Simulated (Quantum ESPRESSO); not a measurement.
# Mn2As: orders under biaxial strain

Wanted: the trend of the moments of Mn2As with biaxial strain.

Calculated with Quantum ESPRESSO 7.5; PBE; plane waves with GBRV 1.5 PBE potentials, no spin-orbit coupling.

## Step 1: The structure

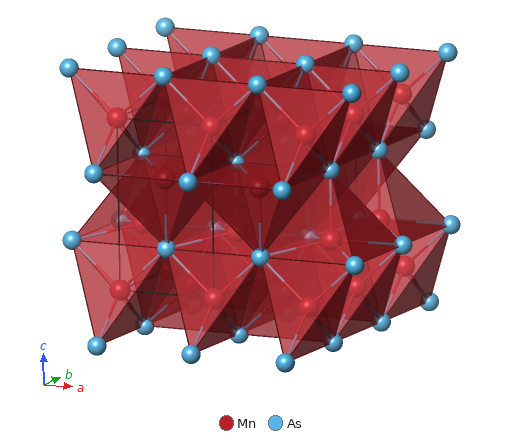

The starting structure, seen slightly off an axis (manganese red, arsenic blue). 2×2×1 cells are drawn. Some periodic images of atoms are drawn too.

The cell comes from the Crystallography Open Database.

## Step 2: Biaxial 0.96, ferro ++++

Lengths in the Cartesian xy plane scale by the factor; z is kept. Atoms keep their fractional places. Seeded atoms are those given a starting moment.

Input file pw.in:

```
&CONTROL
  calculation = 'scf'
  prefix = 'pwscf'
  outdir = './tmp'
  pseudo_dir = './pseudo'
  disk_io = 'nowf'
  tprnfor = .true.
  tstress = .true.
/
&SYSTEM
  ibrav = 0
  nat = 6
  ntyp = 2
  ecutwfc = 40
  ecutrho = 280
  nbnd = 53
  occupations = 'smearing'
  smearing = 'fd'
  degauss = 0.00367493
  nspin = 2
  starting_magnetization(1) = 0.2333
  starting_magnetization(2) = 0
/
&ELECTRONS
  conv_thr = 1.2d-08
  electron_maxstep = 150
  mixing_beta = 0.3
/
ATOMIC_SPECIES
Mn     54.9380 mn_pbe_v1.5.uspp.F.UPF
As     74.9216 as_pbe_v1.uspp.F.UPF
CELL_PARAMETERS bohr
   6.8374826532    0.0000000000    0.0000000000
   0.0000000000    6.8374826532    0.0000000000
   0.0000000000    0.0000000000   11.8637006104
ATOMIC_POSITIONS crystal
Mn      0.0000000000    0.0000000000    0.0000000000
Mn      0.5000000000    0.5000000000    0.0000000000
Mn      0.5000000000    0.0000000000    0.6700000000
Mn      0.0000000000    0.5000000000    0.3300000000
As      0.5000000000    0.0000000000    0.2650000000
As      0.0000000000    0.5000000000    0.7350000000
K_POINTS automatic
8 8 8 0 0 0
```

Command:

```sh
> OMP_NUM_THREADS=1 mpirun -n 4 pw.x -nk 4 -in pw.in > pw.out
```

Output:

```text
Program PWSCF v.7.5 starts

     Message from routine setup:
     using ibrav=0 with symmetry is DISCOURAGED, use correct ibrav instead

     K-points division:     npool     =       4
     Subspace diagonalization in iterative solution of the eigenvalue problem:

     bravais-lattice index     =            0
     lattice parameter (alat)  =       6.8375  a.u.
     unit-cell volume          =     554.6419 (a.u.)^3
     number of atoms/cell      =            6
     number of atomic types    =            2
     number of electrons       =        70.00
     number of Kohn-Sham states=           53
     kinetic-energy cutoff     =      40.0000  Ry
     charge density cutoff     =     280.0000  Ry
     scf convergence threshold =      1.2E-08
     mixing beta               =       0.3000
     number of iterations used =            8  plain     mixing
     Exchange-correlation= SLA  PW   PBE  PBE
                           (   1   4   3   4   0   0   0)

     celldm(1)=   6.837483  celldm(2)=   0.000000  celldm(3)=   0.000000
     celldm(4)=   0.000000  celldm(5)=   0.000000  celldm(6)=   0.000000

     crystal axes: (cart. coord. in units of alat)
               a(1) = (   1.000000   0.000000   0.000000 )
               a(2) = (   0.000000   1.000000   0.000000 )
               a(3) = (   0.000000   0.000000   1.735098 )

     reciprocal axes: (cart. coord. in units 2 pi/alat)
               b(1) = (  1.000000  0.000000  0.000000 )
               b(2) = (  0.000000  1.000000  0.000000 )
               b(3) = (  0.000000  0.000000  0.576336 )

     PseudoPot. # 1 for Mn read from file:
     mn_pbe_v1.5.uspp.F.UPF
     Pseudo is Ultrasoft + core correction, Zval = 15.0

     PseudoPot. # 2 for As read from file:
     as_pbe_v1.uspp.F.UPF
     Pseudo is Ultrasoft + core correction, Zval =  5.0

     atomic species   valence    mass     pseudopotential
     Mn               15.00    54.93800     Mn( 1.00)
     As                5.00    74.92160     As( 1.00)

     Starting magnetic structure
     atomic species   magnetization
     Mn              0.233
     As              0.000

     16 Sym. Ops., with inversion, found ( 8 have fractional translation)

   Cartesian axes

     site n.     atom                  positions (alat units)
         1        Mn     tau(   1) = (   0.0000000   0.0000000   0.0000000  )
         2        Mn     tau(   2) = (   0.5000000   0.5000000   0.0000000  )
         3        Mn     tau(   3) = (   0.5000000   0.0000000   1.1625155  )
         4        Mn     tau(   4) = (   0.0000000   0.5000000   0.5725822  )
         5        As     tau(   5) = (   0.5000000   0.0000000   0.4598009  )
         6        As     tau(   6) = (   0.0000000   0.5000000   1.2752968  )

     number of k points=    75  Fermi-Dirac smearing, width (Ry)=  0.0037
                       cart. coord. in units 2pi/alat
        k(    1) = (   0.0000000   0.0000000   0.0000000), wk =   0.0019531
        k(    2) = (   0.0000000   0.0000000   0.0720421), wk =   0.0039062
        k(    3) = (   0.0000000   0.0000000   0.1440841), wk =   0.0039062
        k(    4) = (   0.0000000   0.0000000   0.2161262), wk =   0.0039062
        k(    5) = (   0.0000000   0.0000000  -0.2881682), wk =   0.0019531
        [... 70 further k-points ...]

     Dense  grid:    43927 G-vectors     FFT dimensions: (  40,  40,  64)

     Smooth grid:    18959 G-vectors     FFT dimensions: (  30,  30,  48)

     Check: negative core charge=   -0.000039
     Generating pointlists ...
     new r_m :   0.2802 (alat units)  1.9159 (a.u.) for type    1
     new r_m :   0.2802 (alat units)  1.9159 (a.u.) for type    2

     Initial potential from superposition of free atoms

     starting charge      67.9992, renormalised to      70.0000
     Starting wfcs are   60 randomized atomic wfcs

     Self-consistent Calculation

     iteration #  1     ecut=    40.00 Ry     beta= 0.30
     Davidson diagonalization with overlap
     ethr =  1.00E-02,  avg # of iterations =  3.3

     total energy              =    -924.23098833 Ry
     estimated scf accuracy    <       4.71723573 Ry

     total magnetization       =     9.10 Bohr mag/cell
     absolute magnetization    =     9.44 Bohr mag/cell

     iteration #  2     ecut=    40.00 Ry     beta= 0.30
     Davidson diagonalization with overlap
     ethr =  6.74E-03,  avg # of iterations =  2.1

     total energy              =    -923.23130482 Ry
     estimated scf accuracy    <      19.62998797 Ry

     total magnetization       =     6.33 Bohr mag/cell
     absolute magnetization    =     6.79 Bohr mag/cell

     [... further iterations left out ...]

     iteration # 15     ecut=    40.00 Ry     beta= 0.30
     Davidson diagonalization with overlap
     ethr =  6.75E-11,  avg # of iterations =  2.7

     total energy              =    -925.43128737 Ry
     estimated scf accuracy    <       0.00000001 Ry

     total magnetization       =    10.13 Bohr mag/cell
     absolute magnetization    =    10.83 Bohr mag/cell

     iteration # 16     ecut=    40.00 Ry     beta= 0.30
     Davidson diagonalization with overlap
     ethr =  1.85E-11,  avg # of iterations =  2.9

     Magnetic moment per site  (integrated on atomic sphere of radius R)
     atom   1 (R=0.280)  charge= 13.3470  magn=  1.9560
     atom   2 (R=0.280)  charge= 13.3470  magn=  1.9560
     atom   3 (R=0.280)  charge= 13.1688  magn=  3.0453
     atom   4 (R=0.280)  charge= 13.1688  magn=  3.0453
     atom   5 (R=0.280)  charge=  2.8069  magn= -0.0927
     atom   6 (R=0.280)  charge=  2.8069  magn= -0.0927

     End of self-consistent calculation

     Number of k-points >= 100: set verbosity='high' to print the bands.

     the Fermi energy is    15.0469 ev

!    total energy              =    -925.43128742 Ry
     estimated scf accuracy    <          3.4E-09 Ry
     smearing contrib. (-TS)   =      -0.00224325 Ry
     internal energy E=F+TS    =    -925.42904417 Ry

     The total energy is F=E-TS. E is the sum of the following terms:
     one-electron contribution =    -486.29291922 Ry
     hartree contribution      =     278.56887899 Ry
     xc contribution           =    -170.11021290 Ry
     ewald contribution        =    -547.59479104 Ry

     total magnetization       =    10.13 Bohr mag/cell
     absolute magnetization    =    10.83 Bohr mag/cell

     convergence has been achieved in  16 iterations

     Forces acting on atoms (cartesian axes, Ry/au):

     atom    1 type  1   force =     0.00000000    0.00000000    0.00000000
     atom    2 type  1   force =     0.00000000    0.00000000   -0.00000000
     atom    3 type  1   force =     0.00000000    0.00000000   -0.03197650
     atom    4 type  1   force =     0.00000000    0.00000000    0.03197650
     atom    5 type  2   force =     0.00000000    0.00000000    0.00633994
     atom    6 type  2   force =     0.00000000    0.00000000   -0.00633994

     Total force =     0.046102     Total SCF correction =     0.000218

     Computing stress (Cartesian axis) and pressure

          total   stress  (Ry/bohr**3)                   (kbar)     P=       24.15
   0.00025140   0.00000000   0.00000000           36.98        0.00        0.00
   0.00000000   0.00025140   0.00000000            0.00       36.98        0.00
   0.00000000   0.00000000  -0.00001024            0.00        0.00       -1.51

=------------------------------------------------------------------------------=
   JOB DONE.
=------------------------------------------------------------------------------=
```

Wall time 2.3 min (4 MPI ranks of Arm Neoverse V1, shared host); peak memory 0.72 GiB.

Spin moment in the atom's sphere by atom:

```
atom  spin moment in the atom's sphere (μB)
 Mn1                                   1.96
 Mn2                                   1.96
 Mn3                                   3.05
 Mn4                                   3.05
 As5                                  -0.09
 As6                                  -0.09
```

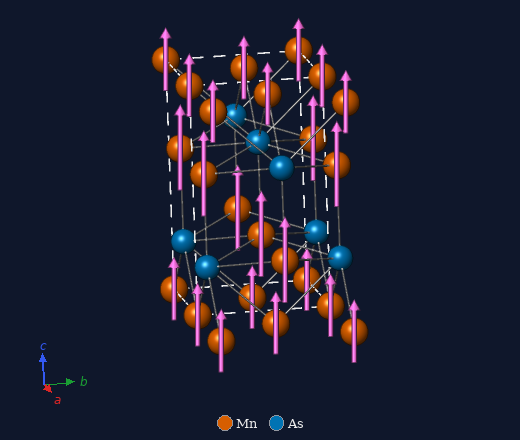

Spin moment in the atom's sphere as arrows, the longest 3.05 μB. Up and down stand for the sign. Arrows give size and sign along the axis of quantisation, drawn up and down the page. 2×1×1 cells are drawn. Some periodic images of atoms are drawn too.

Read from the output:

```yaml
smearing_term_ts: 0.03052 eV
pressure: 2.415 GPa
magnetization: 10.13 μB
absolute_magnetization: 10.83 μB
final_state: ferromagnetic
```

## Step 3: Biaxial 0.96, antiferro ++--

Input file pw.in:

```
&CONTROL
  calculation = 'scf'
  prefix = 'pwscf'
  outdir = './tmp'
  pseudo_dir = './pseudo'
  disk_io = 'nowf'
  tprnfor = .true.
  tstress = .true.
/
&SYSTEM
  ibrav = 0
  nat = 6
  ntyp = 3
  ecutwfc = 40
  ecutrho = 280
  nbnd = 46
  occupations = 'smearing'
  smearing = 'fd'
  degauss = 0.00367493
  nspin = 2
  starting_magnetization(1) = 0.2333
  starting_magnetization(2) = -0.2333
  starting_magnetization(3) = 0
/
&ELECTRONS
  conv_thr = 1.2d-08
  electron_maxstep = 150
  mixing_beta = 0.3
/
ATOMIC_SPECIES
Mn1    54.9380 mn_pbe_v1.5.uspp.F.UPF
Mn2    54.9380 mn_pbe_v1.5.uspp.F.UPF
As     74.9216 as_pbe_v1.uspp.F.UPF
CELL_PARAMETERS bohr
   6.8374826532    0.0000000000    0.0000000000
   0.0000000000    6.8374826532    0.0000000000
   0.0000000000    0.0000000000   11.8637006104
ATOMIC_POSITIONS crystal
Mn1     0.0000000000    0.0000000000    0.0000000000
Mn1     0.5000000000    0.5000000000    0.0000000000
Mn2     0.5000000000    0.0000000000    0.6700000000
Mn2     0.0000000000    0.5000000000    0.3300000000
As      0.5000000000    0.0000000000    0.2650000000
As      0.0000000000    0.5000000000    0.7350000000
K_POINTS automatic
8 8 8 0 0 0
```

Output:

```text
     [... lines left out ...]
Program PWSCF v.7.5 starts
     [... lines left out ...]
     number of atoms/cell      =            6
     [... lines left out ...]
     number of electrons       =        70.00
     number of Kohn-Sham states=           46
     kinetic-energy cutoff     =      40.0000  Ry
     charge density cutoff     =     280.0000  Ry
     scf convergence threshold =      1.2E-08
     [... lines left out ...]
     16 Sym. Ops., with inversion, found ( 8 have fractional translation)
     [... lines left out ...]
     number of k points=    75  Fermi-Dirac smearing, width (Ry)=  0.0037
     [... lines left out ...]
     iteration # 15     ecut=    40.00 Ry     beta= 0.30
     [... lines left out ...]
     Magnetic moment per site  (integrated on atomic sphere of radius R)
     atom   1 (R=0.280)  charge= 13.3423  magn=  1.9592
     atom   2 (R=0.280)  charge= 13.3423  magn=  1.9592
     atom   3 (R=0.290)  charge= 13.3182  magn= -3.2244
     atom   4 (R=0.290)  charge= 13.3182  magn= -3.2244
     atom   5 (R=0.280)  charge=  2.8247  magn= -0.0094
     atom   6 (R=0.280)  charge=  2.8247  magn= -0.0094
     [... lines left out ...]
     the Fermi energy is    15.0857 ev
!    total energy              =    -925.45257619 Ry
     estimated scf accuracy    <          9.3E-09 Ry
     smearing contrib. (-TS)   =      -0.00228874 Ry
     [... lines left out ...]
     total magnetization       =    -2.63 Bohr mag/cell
     absolute magnetization    =    11.17 Bohr mag/cell
     convergence has been achieved in  15 iterations
     [... lines left out ...]
     Total force =     0.026621     Total SCF correction =     0.000116
     [... lines left out ...]
          total   stress  (Ry/bohr**3)                   (kbar)     P=       33.54
     [... lines left out ...]
```

Wall time 2.1 min (4 MPI ranks); peak memory 0.69 GiB.

Spin moment in the atom's sphere by atom:

```csv
atom,spin moment in the atom's sphere (μB)
Mn1,1.96
Mn2,1.96
Mn3,-3.22
Mn4,-3.22
As5,-0.01
As6,-0.01
```

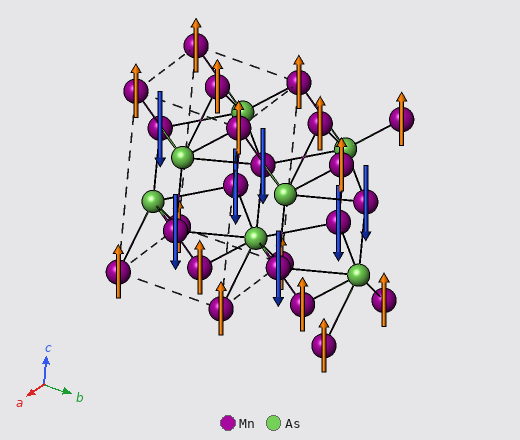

Spin moment in the atom's sphere as arrows, the longest 3.22 μB. Up and down stand for the sign. Arrows give size and sign along the axis of quantisation, drawn up and down the page. The two directions have two colours. 1×2×1 cells are drawn. Some periodic images of atoms are drawn too.

Read from the output:

```
smearing term TS       : 0.03114 eV
pressure               : 3.354 GPa
magnetization          : -2.631 μB
absolute magnetization : 11.17 μB
final state            : ferrimagnetic
```

## Step 4: Biaxial 0.96, no spin polarisation

Input file pw.in:

```
&CONTROL
  calculation = 'scf'
  prefix = 'pwscf'
  outdir = './tmp'
  pseudo_dir = './pseudo'
  disk_io = 'nowf'
  tprnfor = .true.
  tstress = .true.
/
&SYSTEM
  ibrav = 0
  nat = 6
  ntyp = 2
  ecutwfc = 40
  ecutrho = 280
  nbnd = 46
  occupations = 'smearing'
  smearing = 'fd'
  degauss = 0.00367493
/
&ELECTRONS
  conv_thr = 1.2d-08
  electron_maxstep = 150
  mixing_beta = 0.3
/
ATOMIC_SPECIES
Mn     54.9380 mn_pbe_v1.5.uspp.F.UPF
As     74.9216 as_pbe_v1.uspp.F.UPF
CELL_PARAMETERS bohr
   6.8374826532    0.0000000000    0.0000000000
   0.0000000000    6.8374826532    0.0000000000
   0.0000000000    0.0000000000   11.8637006104
ATOMIC_POSITIONS crystal
Mn      0.0000000000    0.0000000000    0.0000000000
Mn      0.5000000000    0.5000000000    0.0000000000
Mn      0.5000000000    0.0000000000    0.6700000000
Mn      0.0000000000    0.5000000000    0.3300000000
As      0.5000000000    0.0000000000    0.2650000000
As      0.0000000000    0.5000000000    0.7350000000
K_POINTS automatic
8 8 8 0 0 0
```

Output:

```text
     [... lines left out ...]
Program PWSCF v.7.5 starts
     [... lines left out ...]
     number of atoms/cell      =            6
     [... lines left out ...]
     number of electrons       =        70.00
     number of Kohn-Sham states=           46
     kinetic-energy cutoff     =      40.0000  Ry
     charge density cutoff     =     280.0000  Ry
     scf convergence threshold =      1.2E-08
     [... lines left out ...]
     16 Sym. Ops., with inversion, found ( 8 have fractional translation)
     [... lines left out ...]
     number of k points=    75  Fermi-Dirac smearing, width (Ry)=  0.0037
     [... lines left out ...]
     iteration # 16     ecut=    40.00 Ry     beta= 0.30
     [... lines left out ...]
     the Fermi energy is    14.8498 ev
!    total energy              =    -925.32621613 Ry
     estimated scf accuracy    <          7.8E-09 Ry
     smearing contrib. (-TS)   =      -0.00568232 Ry
     [... lines left out ...]
     convergence has been achieved in  16 iterations
     [... lines left out ...]
     Total force =     0.055981     Total SCF correction =     0.000142
     [... lines left out ...]
          total   stress  (Ry/bohr**3)                   (kbar)     P=     -150.94
     [... lines left out ...]
```

The job ended after 59 s (4 MPI ranks; peak memory 0.52 GiB).

Read from the output:

```
smearing term TS : 0.07731 eV
pressure         : -15.09 GPa
final state      : non-magnetic (no spin polarisation)
```

## Step 5: Biaxial 1.04, ferro ++++

Changes to pw.in since step 4:

```diff
@@ -15,3 +15,3 @@
   ecutrho = 280
-  nbnd = 46
+  nbnd = 53
   occupations = 'smearing'
@@ -19,2 +19,5 @@
   degauss = 0.00367493
+  nspin = 2
+  starting_magnetization(1) = 0.2333
+  starting_magnetization(2) = 0
 /
@@ -29,4 +32,4 @@
 CELL_PARAMETERS bohr
-   6.8374826532    0.0000000000    0.0000000000
-   0.0000000000    6.8374826532    0.0000000000
+   7.4072728743    0.0000000000    0.0000000000
+   0.0000000000    7.4072728743    0.0000000000
    0.0000000000    0.0000000000   11.8637006104
```

Output:

```text
     [... lines left out ...]
Program PWSCF v.7.5 starts
     [... lines left out ...]
     number of atoms/cell      =            6
     [... lines left out ...]
     number of electrons       =        70.00
     number of Kohn-Sham states=           53
     kinetic-energy cutoff     =      40.0000  Ry
     charge density cutoff     =     280.0000  Ry
     scf convergence threshold =      1.2E-08
     [... lines left out ...]
     16 Sym. Ops., with inversion, found ( 8 have fractional translation)
     [... lines left out ...]
     number of k points=    75  Fermi-Dirac smearing, width (Ry)=  0.0037
     [... lines left out ...]
     iteration # 22     ecut=    40.00 Ry     beta= 0.30
     [... lines left out ...]
     Magnetic moment per site  (integrated on atomic sphere of radius R)
     atom   1 (R=0.268)  charge= 13.3541  magn=  2.4010
     atom   2 (R=0.268)  charge= 13.3541  magn=  2.4010
     atom   3 (R=0.268)  charge= 13.2055  magn=  3.5664
     atom   4 (R=0.268)  charge= 13.2055  magn=  3.5664
     atom   5 (R=0.268)  charge=  2.9183  magn= -0.1028
     atom   6 (R=0.268)  charge=  2.9183  magn= -0.1028
     [... lines left out ...]
     the Fermi energy is    12.5179 ev
!    total energy              =    -925.38571537 Ry
     estimated scf accuracy    <          3.8E-10 Ry
     smearing contrib. (-TS)   =      -0.00452026 Ry
     [... lines left out ...]
     total magnetization       =    12.21 Bohr mag/cell
     absolute magnetization    =    12.92 Bohr mag/cell
     convergence has been achieved in  22 iterations
     [... lines left out ...]
     Total force =     0.014798     Total SCF correction =     0.000027
     [... lines left out ...]
          total   stress  (Ry/bohr**3)                   (kbar)     P=      -96.95
     [... lines left out ...]
```

Elapsed: 3.5 min, on 4 MPI ranks; peak memory 0.8 GiB; 14 min of CPU time.

Read from the output:

```yaml
smearing_term_ts: 0.06150 eV
pressure: -9.695 GPa
magnetization: 12.21 μB
absolute_magnetization: 12.92 μB
final_state: ferromagnetic
largest_moment: 3.566 μB
```

(Continued in part 2 of 2.)

[Logs and program files are shortened in this print: banners, set-up blocks, solver, clock and traceback lines can be left out without a mark of their own.]

[Logs are printed without paths, hosts, clocks, repeated set-up lines and the standing remarks that a program may print on its own settings, such as how far it seeks lower states.]

[Hosts, paths, dates, database ids (printed as entryN), source tags and the programs' standing remarks are cut or masked in the printed files.]

[Where a cell is said to come from a database of computed structures, the database is the Materials Project.]
